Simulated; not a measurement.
# Run report: Cu12Si, geometry relaxation (part 1 of 2)

- system: Cu12Si (slab, 13 atoms in the cell)
- method: DFT PBE, scalar-relativistic, plane waves, PAW, PAW set soft_1, no spin polarisation

The structure derives from an entry of the Crystallography Open Database. The input holds or restrains some coordinates. Forces given for the steps count only the free coordinates.

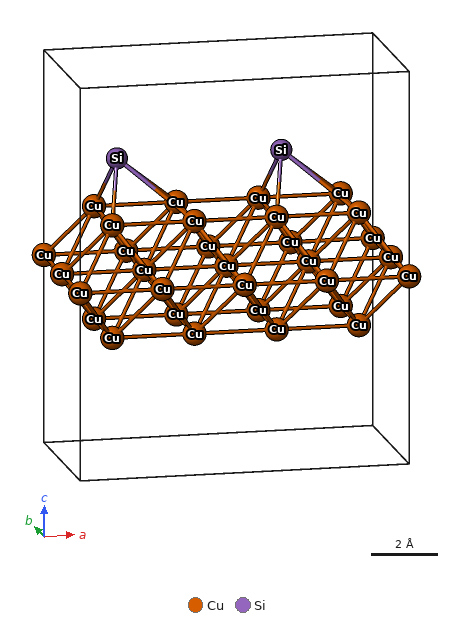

Figure 1. The starting structure (ball-and-stick view of the 2 × 1 repeat of the cell, with the vacuum cut short, seen slightly off an axis). An atom can appear more than once, as a periodic image. Near neighbours in the periodic cell (some may lie outside the picture): Cu has 8 Cu at 2.53 to 2.57 Å; Cu has 12 Cu at 2.53 to 2.57 Å; Cu has 8 Cu at 2.53 to 2.57 Å and 1 Si at 2.23 to 3.06 Å; Si has 4 Cu at 2.23 to 3.06 Å.

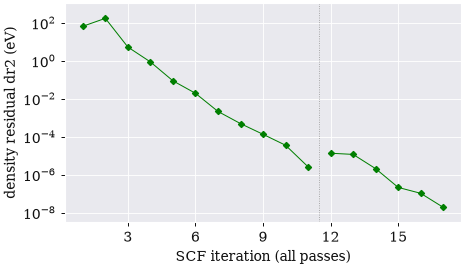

Figure 2. Convergence of the self-consistent field: density residual dr2 against the SCF iteration. The dotted lines part the SCF passes of the relaxation: geometry steps, rejected trials and re-solves on a re-selected basis. The passes take 11 and 6 iterations.

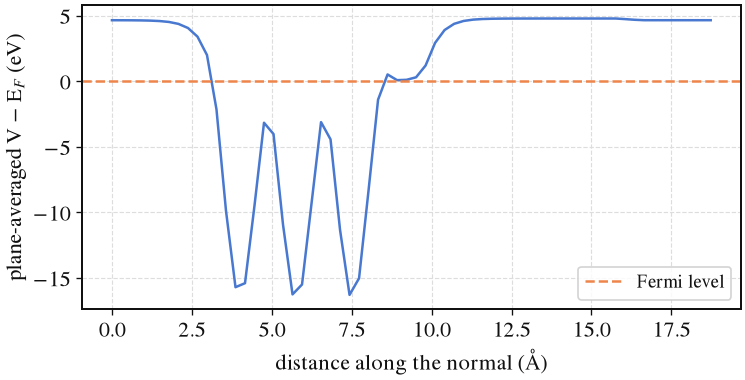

Figure 3. Plane average of the electrostatic potential energy of an electron across the cell, from the Fermi level. The vacuum level lies 4.78 eV above the Fermi level on the upper side and 4.65 eV on the lower.

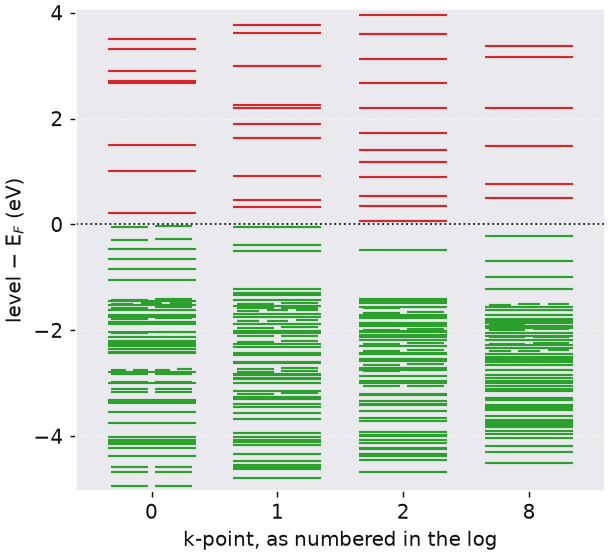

Figure 4. Kohn–Sham levels near the Fermi level (dotted) at the few k-points that the log prints; levels within 0.02 eV of each other stand side by side. The system is metallic on the full mesh.

The input and output of the run follow.

Input file
```yaml
crystal:
  lattice:
    - [5.1319544646, 0.0, 0.0]
    - [0.0, 5.1319544646, 0.0]
    - [0.0, 0.0, 19.027931497]
  atoms:
    - { symbol: Cu, position: [0.25, 0.25, 0.2102172798] }
    - { symbol: Cu, position: [0.25, 0.75, 0.2102172798] }
    - { symbol: Cu, position: [0.75, 0.25, 0.2102172798] }
    - { symbol: Cu, position: [0.75, 0.75, 0.2102172798] }
    - { symbol: Cu, position: [0.0, 0.0, 0.3029241278] }
    - { symbol: Cu, position: [0.0, 0.5, 0.3029241278] }
    - { symbol: Cu, position: [0.5, 0.0, 0.3029241278] }
    - { symbol: Cu, position: [0.5, 0.5, 0.3029241278] }
    - { symbol: Cu, position: [0.25, 0.25, 0.3956253205] }
    - { symbol: Cu, position: [0.25, 0.75, 0.3956253205] }
    - { symbol: Cu, position: [0.75, 0.25, 0.3956253205] }
    - { symbol: Cu, position: [0.75, 0.75, 0.3956253205] }
    - { symbol: Si, position: [0.3333333333, 0.5, 0.4889378705] }
basis:
  ecutwfc: 420
kpoints:
  mp_grid: { grid: [5, 5, 1] }
hamiltonian:
  xc: pbe
  pseudopotentials: { kind: paw, paw: { folder: soft_1 } }
scf:
  occupations: { method: gaussian, width: 0.1 }
output:
  forces: true
  eigenvalues: true
relax:
  adjacent_minimum: "off"
  f_tol: 0.025
  max_steps: 16
  constraints:
    - { sites: [0, 1, 2, 3, 4, 5, 6, 7, 8, 9, 10, 11] }
    - { sites: [12], fix: xy }
efield:
  axis: 3
  dipole_correction: true
  ramp_width: 0.04
```

Command:
```bash
dft run input.yaml --threads 4 --pin off --max-ram 12288MiB --backend cpu --events-out ev --progress --plain --runs-dir out
```

Log
```
Engine: dft, aarch64-unknown-linux-gnu
Pseudopotentials: kind: paw
Pseudopotential: Cu, paw, valence charge 19, recommended cutoff 420 eV (normal), [file]
Pseudopotential: Si, paw, valence charge 4, recommended cutoff 420 eV (normal), [file]
Functional definition: PBE
  parameter kappa = 0.804
  parameter beta = 0.06672455060314922
  exchange = pbe_x(kappa = kappa, mu = beta*pi^2/3)
  correlation = pbe_c(beta = beta)
Crystal: 13 atoms, lattice volume = 501.138 Å³
Basis set: ecut = 420 eV, 9751 PW (Γ), exchange–correlation on 72×72×256 points (8 copies of the dense FFT grid, shifted against one another)
Bands: 140, of which v1, the nominal top of the filled ones, is band 116 counted from 1 (115 counted from 0)
Symmetry: 2 space group operations
Space group: Pm (ITA 6), of the structure as read, at distance tolerance 7.9e-5 Å
k-points: 9 of 25 (time reversal used)
Non-local potential: Cu, projectors of the file, l = 0: 3, l = 1: 2, l = 2: 3, l = 3: 1
Non-local potential: Si, projectors of the file, l = 0: 2, l = 1: 2, l = 2: 1
PAW form: soft (Blöchl's): semilocal exchange-correlation on the pseudo side does not see the compensation charge
PAW one-centre angular grid: Cu, 590 points (default); XC on 64 Gauss nodes
PAW one-centre angular grid: Si, 110 points (default); XC on 64 Gauss nodes
Initial density: superposition of atomic densities (neutral atoms: chi_scale 0, normalization atom)
Initial wavefunctions: pseudopotential atomic-orbital guess
Functional: x = pbe(κ = 0.804, μ = 0.2195149727645171), c = pbe(β = 0.06672455060314922)
SCF iter   1: F=—  HF=-80142.694517 eV  |F-HF|=—  |Δ(HF+E_count)|=         —  Δρ=1.42e-1  dr2=6.64e1  ethr=3.10e-3  p=-0.000 e·Å  D=-5.67e-5 V/Å  ΔV_dip=0.00 eV  dr2_dipole=1.36e0  V_vac-E_F(+/−)=4.46/4.46 eV  ⟨swp⟩=9.0  Hψ=5908  notcnv=0  defer=42
efield: sawtooth ramp at fractional position 0.8296 (placed from the atoms, in the widest stretch of the axis that holds none; the zero of the levels goes with the place), width 0.0400; the density the first Hamiltonian is built on has a dipole p = -0.000 e·Å; the dipole correction subtracts the counter field D = -5.67e-5 V/Å, which shifts the + side's vacuum level by +0.00 eV against the − side's; the planar-averaged density in the ramp window peaks in size at 5.2e-5 e/Å³
preconditioner: auto → LDOS  [metal: Δε(μ)=0.045 eV  Ē_g=6.797 eV  σ=0.100 eV  W_gap=0.25  n_scr=110 (ndim 8)  ℏωp=19.3 eV  f_vac=0.609  D(μ)=10.05/eV (n_scr^D=66)  β→1.0]
SCF iter   2: F=—  HF=-80182.457202 eV  |F-HF|=—  |Δ(HF+E_count)|=    3.98e1  Δρ=2.31e-1  dr2=1.74e2  ethr=3.10e-3  p=0.094 e·Å  D=3.40e-2 V/Å  ΔV_dip=-0.65 eV  dr2_dipole=5.53e0  V_vac-E_F(+/−)=2.94/3.58 eV  ⟨swp⟩=4.0  Hψ=3903  notcnv=0  defer=145  recentre
SCF iter   3: F=—  HF=-80133.038430 eV  |F-HF|=—  |Δ(HF+E_count)|=    4.94e1  Δρ=3.83e-2  dr2=5.33e0  ethr=3.10e-3  p=0.015 e·Å  D=5.47e-3 V/Å  ΔV_dip=-0.10 eV  dr2_dipole=8.92e-2  V_vac-E_F(+/−)=4.58/4.68 eV  ⟨swp⟩=4.0  Hψ=3236  notcnv=0  defer=158
SCF iter   4: F=—  HF=-80132.355407 eV  |F-HF|=—  |Δ(HF+E_count)|=   6.83e-1  Δρ=1.56e-2  dr2=8.77e-1  ethr=2.30e-3  p=-0.026 e·Å  D=-9.47e-3 V/Å  ΔV_dip=0.18 eV  dr2_dipole=3.05e-3  V_vac-E_F(+/−)=4.70/4.52 eV  ⟨swp⟩=2.1  Hψ=2087  notcnv=0  defer=151
SCF iter   5: F=—  HF=-80132.219232 eV  |F-HF|=—  |Δ(HF+E_count)|=   1.36e-1  Δρ=4.18e-3  dr2=8.84e-2  ethr=3.78e-4  p=-0.016 e·Å  D=-5.84e-3 V/Å  ΔV_dip=0.11 eV  dr2_dipole=3.41e-3  V_vac-E_F(+/−)=4.75/4.64 eV  ⟨swp⟩=2.0  Hψ=2107  notcnv=0  defer=153
SCF iter   6: F=—  HF=-80132.232611 eV  |F-HF|=—  |Δ(HF+E_count)|=   1.34e-2  Δρ=2.09e-3  dr2=1.95e-2  ethr=3.81e-5  p=-0.018 e·Å  D=-6.36e-3 V/Å  ΔV_dip=0.12 eV  dr2_dipole=3.75e-4  V_vac-E_F(+/−)=4.78/4.66 eV  ⟨swp⟩=2.0  Hψ=1735  notcnv=0  defer=153
SCF iter   7: F=—  HF=-80132.233837 eV  |F-HF|=—  |Δ(HF+E_count)|=   1.23e-3  Δρ=7.48e-4  dr2=2.15e-3  ethr=8.39e-6  p=-0.020 e·Å  D=-7.14e-3 V/Å  ΔV_dip=0.14 eV  dr2_dipole=8.85e-5  V_vac-E_F(+/−)=4.79/4.66 eV  ⟨swp⟩=2.0  Hψ=1689  notcnv=0  defer=153
SCF iter   8: F=—  HF=-80132.234394 eV  |F-HF|=—  |Δ(HF+E_count)|=   5.57e-4  Δρ=3.43e-4  dr2=4.92e-4  ethr=9.27e-7  p=-0.019 e·Å  D=-6.89e-3 V/Å  ΔV_dip=0.13 eV  dr2_dipole=7.08e-7  V_vac-E_F(+/−)=4.79/4.66 eV  ⟨swp⟩=2.0  Hψ=1719  notcnv=0  defer=153
SCF iter   9: F=—  HF=-80132.234586 eV  |F-HF|=—  |Δ(HF+E_count)|=   1.93e-4  Δρ=2.06e-4  dr2=1.34e-4  ethr=2.12e-7  p=-0.019 e·Å  D=-6.97e-3 V/Å  ΔV_dip=0.13 eV  dr2_dipole=8.98e-9  V_vac-E_F(+/−)=4.79/4.65 eV  ⟨swp⟩=2.0  Hψ=1720  notcnv=0  defer=153
SCF iter  10: F=—  HF=-80132.234590 eV  |F-HF|=—  |Δ(HF+E_count)|=   3.73e-6  Δρ=9.65e-5  dr2=3.56e-5  ethr=5.78e-8  p=-0.019 e·Å  D=-6.92e-3 V/Å  ΔV_dip=0.13 eV  dr2_dipole=4.66e-7  V_vac-E_F(+/−)=4.78/4.65 eV  ⟨swp⟩=2.0  Hψ=1696  notcnv=0  defer=153
SCF iter  11: F=-80132.234604 eV  HF=-80132.234599 eV  |F-HF|=5.39e-6  |Δ(HF+E_count)|=   8.82e-6  Δρ=2.33e-5  dr2=2.59e-6  ethr=6.73e-9  p=-0.019 e·Å  D=-6.92e-3 V/Å  ΔV_dip=0.13 eV  dr2_dipole=2.37e-9  V_vac-E_F(+/−)=4.78/4.65 eV  ⟨swp⟩=16.3  Hψ=6411  notcnv=0
WARN: efield: at this solve's end the planar-averaged density reaches 5.29e-5 e/Å³ inside the ramp window [0.7770, 0.9221] (bound 1e-5 e/Å³), and -4.96e-5 e/Å³ on another of its planes; by the running means of the window's planes the mean density over a ramp is at most 1.17e-5 e/Å³, which is held to the bound (the quickstart, § The vacuum guard, A window that rings); the window's nearer edge stands 5.48 Å from this solve's nearest atom along the axis. Its work functions, free energy, forces, stress, dipole, levels and responses can be off, and this figure does not tell by how much. A short vacuum, a low `basis.ecutwfc` or `basis.ecutrho_ratio` and negative occupations (`scf.occupations.method`) can put density there. See the manual's quickstart, § The vacuum guard
SCF 1 converged in 11 iterations: F = -80132.234604 eV  dr2 = 2.59e-6
  greatest PAW one-centre occupation: 1.000 electrons in one spin orbital (limit 2), on the Cu atom at site 1 (counted from 0), in its partial waves of l = 0
relax step   1: F+E_penalty+E_count = -80132.23460411 eV  Δ(F+E_penalty+E_count) = +0.000e0 eV  max|allowed force component| = 3.781e-2 eV/Å  Δτ_max = 0.0000 Å  (11 SCF iters, dr2 threshold 1.56e-5 eV, accepted)
Initial density: handed on by an earlier stage of this run
Initial wavefunctions: those handed on with the density
iter 1 solved again at ethr=5.77e-9 eV; its pass at ethr=3.10e-3 eV (dr2=1.34e-5 eV) is discarded
SCF iter   1: F=—  HF=-80132.234544 eV  |F-HF|=—  |Δ(HF+E_count)|=         —  Δρ=3.54e-5  dr2=1.35e-5  ethr=5.77e-9  p=-0.019 e·Å  D=-6.92e-3 V/Å  ΔV_dip=0.13 eV  dr2_dipole=3.22e-6  V_vac-E_F(+/−)=4.78/4.65 eV  ⟨swp⟩=2.0  Hψ=3583  notcnv=0
efield: sawtooth ramp at fractional position 0.8296 (handed on by an earlier solve), width 0.0400; the density the first Hamiltonian is built on has a dipole p = -0.019 e·Å; the dipole correction subtracts the counter field D = -6.92e-3 V/Å, which shifts the + side's vacuum level by +0.13 eV against the − side's; the planar-averaged density in the ramp window peaks in size at 5.3e-5 e/Å³
preconditioner: auto → LDOS  [metal: Δε(μ)=0.075 eV  Ē_g=7.569 eV  σ=0.100 eV  W_gap=0.39  n_scr=110 (ndim 8)  ℏωp=19.3 eV  f_vac=0.611  D(μ)=6.57/eV (n_scr^D=28)  β→1.0]
SCF iter   2: F=—  HF=-80132.234658 eV  |F-HF|=—  |Δ(HF+E_count)|=   1.14e-4  Δρ=5.56e-5  dr2=1.17e-5  ethr=5.77e-9  p=-0.019 e·Å  D=-6.87e-3 V/Å  ΔV_dip=0.13 eV  dr2_dipole=3.09e-7  V_vac-E_F(+/−)=4.78/4.65 eV  ⟨swp⟩=2.0  Hψ=2049  notcnv=0
SCF iter   3: F=—  HF=-80132.234657 eV  |F-HF|=—  |Δ(HF+E_count)|=   9.74e-7  Δρ=2.64e-5  dr2=2.07e-6  ethr=5.03e-9  p=-0.019 e·Å  D=-6.88e-3 V/Å  ΔV_dip=0.13 eV  dr2_dipole=3.09e-8  V_vac-E_F(+/−)=4.78/4.65 eV  ⟨swp⟩=2.0  Hψ=2042  notcnv=0
SCF iter   4: F=—  HF=-80132.234657 eV  |F-HF|=—  |Δ(HF+E_count)|=   3.33e-8  Δρ=5.77e-6  dr2=2.13e-7  ethr=8.94e-10  p=-0.019 e·Å  D=-6.87e-3 V/Å  ΔV_dip=0.13 eV  dr2_dipole=3.79e-8  V_vac-E_F(+/−)=4.78/4.65 eV  ⟨swp⟩=2.0  Hψ=1953  notcnv=0
SCF iter   5: F=—  HF=-80132.234657 eV  |F-HF|=—  |Δ(HF+E_count)|=   1.43e-7  Δρ=5.06e-6  dr2=1.04e-7  ethr=4.31e-11  p=-0.019 e·Å  D=-6.87e-3 V/Å  ΔV_dip=0.13 eV  dr2_dipole=1.03e-8  V_vac-E_F(+/−)=4.78/4.65 eV  ⟨swp⟩=10.1  Hψ=5156  notcnv=0
SCF iter   6: F=-80132.234657 eV  HF=-80132.234657 eV  |F-HF|=4.42e-8  |Δ(HF+E_count)|=   3.02e-8  Δρ=1.55e-6  dr2=1.90e-8  ethr=4.31e-11  p=-0.019 e·Å  D=-6.87e-3 V/Å  ΔV_dip=0.13 eV  dr2_dipole=2.40e-9  V_vac-E_F(+/−)=4.78/4.65 eV  ⟨swp⟩=6.0  Hψ=4270  notcnv=0
WARN: efield: at this solve's end the planar-averaged density reaches 5.29e-5 e/Å³ inside the ramp window [0.7770, 0.9221] (bound 1e-5 e/Å³), and -4.96e-5 e/Å³ on another of its planes; by the running means of the window's planes the mean density over a ramp is at most 1.17e-5 e/Å³, which is held to the bound (the quickstart, § The vacuum guard, A window that rings); the window's nearer edge stands 5.48 Å from this solve's nearest atom along the axis. Its work functions, free energy, forces, stress, dipole, levels and responses can be off, and this figure does not tell by how much. A short vacuum, a low `basis.ecutwfc` or `basis.ecutrho_ratio` and negative occupations (`scf.occupations.method`) can put density there. See the manual's quickstart, § The vacuum guard
SCF 2 converged in 6 iterations: F = -80132.234657 eV  dr2 = 1.90e-8
relax step   2: F+E_penalty+E_count = -80132.23465677 eV  Δ(F+E_penalty+E_count) = -5.266e-5 eV  max|allowed force component| = 2.151e-2 eV/Å  Δτ_max = 0.0017 Å  (6 SCF iters, accepted)
SCF converged after 6 iterations
Free energy (F): -80132.234657 eV
Harris-Foulkes:  -80132.234657 eV  (|F-HF|=4.42e-8)
Internal energy: -80132.201803 eV  (E = F + TS)
E sigma→0 (E₀):  -80132.218230 eV
Entropy (-TS):   -0.032854 eV (-2.527 meV/atom)
Fermi energy:    1.728707 eV
Dipole field:    D = -0.006828 V/Å  (p = -0.018910 e·Å, saw-weighted, corrected)
Work function:   Φ+ = 4.7814 eV   Φ− = 4.6516 eV
Levels:          The Fermi level and band energies are counted from a zero that moves with the ramp; work functions are not
Vacuum region:   at the solve's end the planar-averaged density reaches 5.29e-5 e/Å³ inside the ramp window [0.7770, 0.9221] (bound 1e-5 e/Å³), and -4.96e-5 e/Å³ on another of its planes; by the running means of the window's planes the mean density over a ramp is at most 1.17e-5 e/Å³, which is held to the bound (the quickstart, § The vacuum guard, A window that rings)
```

Cost: a run of the PBE relaxation behind this (13 atoms in its input) needed 49 s (wall time) on 4 threads of Arm Neoverse V2, with a peak memory of 1.7 GiB. The host was shared, and the program was a development build.
